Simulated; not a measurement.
# BaWO₄: electrons along c and perpendicular to it

BaWO₄, tetragonal, space group I4₁/a (No. 88); a = 5.667 Å and c = 12.739 Å. The plot compares the c axis with directions perpendicular to it, at 300 K. The bands were computed in the unnamed code with r²SCAN and spin–orbit coupling on 8 × 8 × 8 k-points. The Boltzmann equation is solved for rigid bands with a constant relaxation time τ.

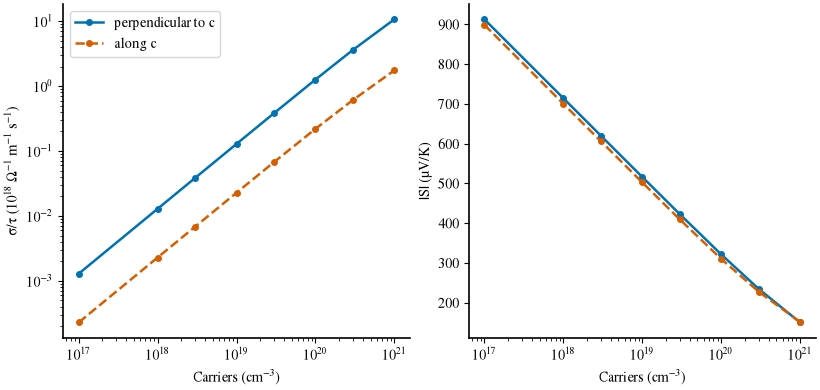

At 10²⁰ electrons per cm³ σ/τ is 5.7 times as large perpendicular to c as along it, while |S| differs by 11 µV/K (321 perpendicular to c, 310 along it). That is typical of a band with unequal masses: the masses set the conductivity in each direction, while the Seebeck coefficient depends mainly on where the Fermi level lies. The ratio is that of σ/τ; a relaxation time that depends on direction would change it. A crystal with so wide a gap can hardly be doped like this; the curves show what its bands alone would give.

Wall times in the study that this comes from, which may hold more runs than are used here (unnamed code, r2SCAN, spin-orbit, BaWO4, 12 atoms, k-mesh 6×6×6, cutoff 500 eV), all on 4 threads of Intel Xeon at 2.50GHz (Skylake/Cascade Lake), shared host:

| run | dense mesh | runs | wall time |
| --- | --- | --- | --- |
| SCF | – | 1 | 4.6 min |
| SCF, dense-mesh levels and bands, from a saved state | 8×8×8 | 1 | 13 min |
| SCF and states at listed k-points, from a saved state | – | 3 | 5.8 to 23 min each |

Each time is that of one step. Some steps read the files of earlier runs, which need not all be listed here.
